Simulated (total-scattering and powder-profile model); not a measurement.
# Peak widths in the powder pattern of MnH₂SO₅: size and strain

MnH₂SO₅ in the monoclinic space group C2/c; a = 7.116 Å, b = 7.667 Å, c = 7.762 Å and β = 115.8°. The lines were simulated for Cu Kα₁ and Kα₂ radiation with everything equal but the crystallites: large ones, ones of 12 nm and 5 nm, and ones with a microstrain of 0.1 %. The left panel shows the shape that the simulation gives one line, without its neighbours; the right one shows the widths of all lines. All widths are those of the Kα₁ line alone; the Kα₂ line beside it widens the peak that is measured.

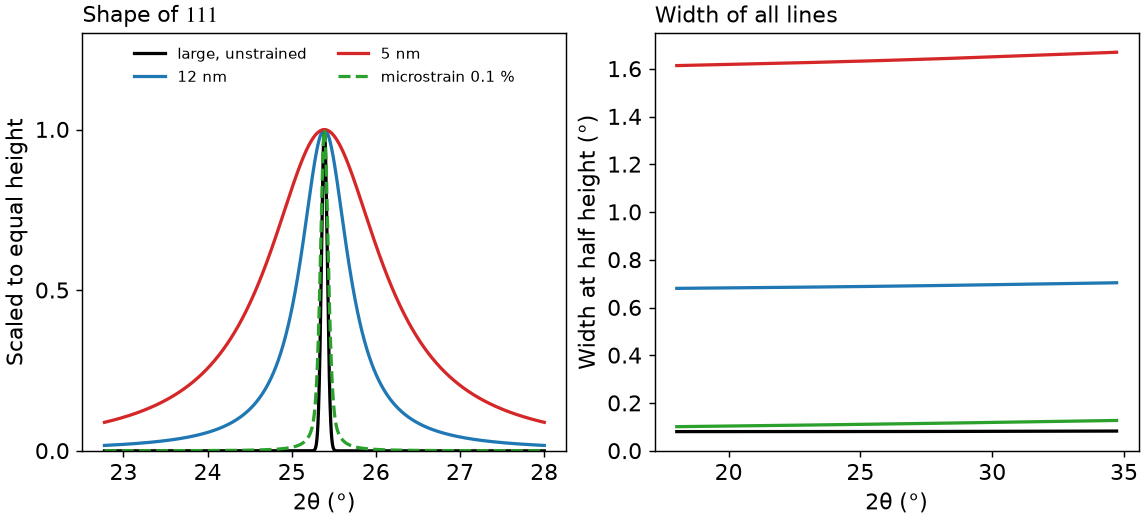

(111) at 25.4° is 0.081° wide for large, unstrained crystallites, which is the instrument's share, and 1.634° for crystallites of 5 nm. Scherrer's formula D = 0.9λ/(β cos θ), with the difference of 1.553° as β, gives 5.2 nm, close to the 5 nm put in. Microstrain, a spread of the lattice constants, broadens lines by 4ε tan θ and so acts most at high angles, while the size broadens them by 1/cos θ, nearly evenly at low angles. That difference tells the two apart.
